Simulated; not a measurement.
# How the atoms sit in PdTe

PdTe, hexagonal, space group P6₃/mmc (No. 194), with a = 4.157 Å and c = 5.617 Å. Cell and atoms were relaxed with PBEsol.

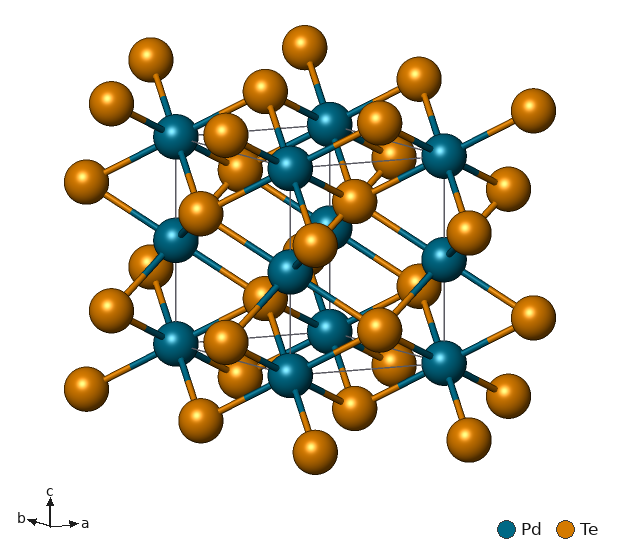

Thin lines mark the conventional cell. Atoms beyond the cell are drawn where they complete the neighbours of those inside.

## Questions

1. How many Te atoms surround each Pd, and how are they arranged?
2. And seen from Te: to which atoms is it bound?
3. Which formula do these two numbers give?

## Answers

1. Six Te, at the corners of a distorted octahedron, 2.78 Å away.
2. To six Pd.
3. Each Pd has 6 bonds to Te and each Te has 6 to Pd, so there is 6/6 = 1 Te for each Pd: PdTe.

Run time: 44 s on 4 threads of Arm Neoverse V1, shared host (cell relaxation, PBEsol, TePd, 4 atoms, k-mesh 15×15×10, cutoff 420 eV).
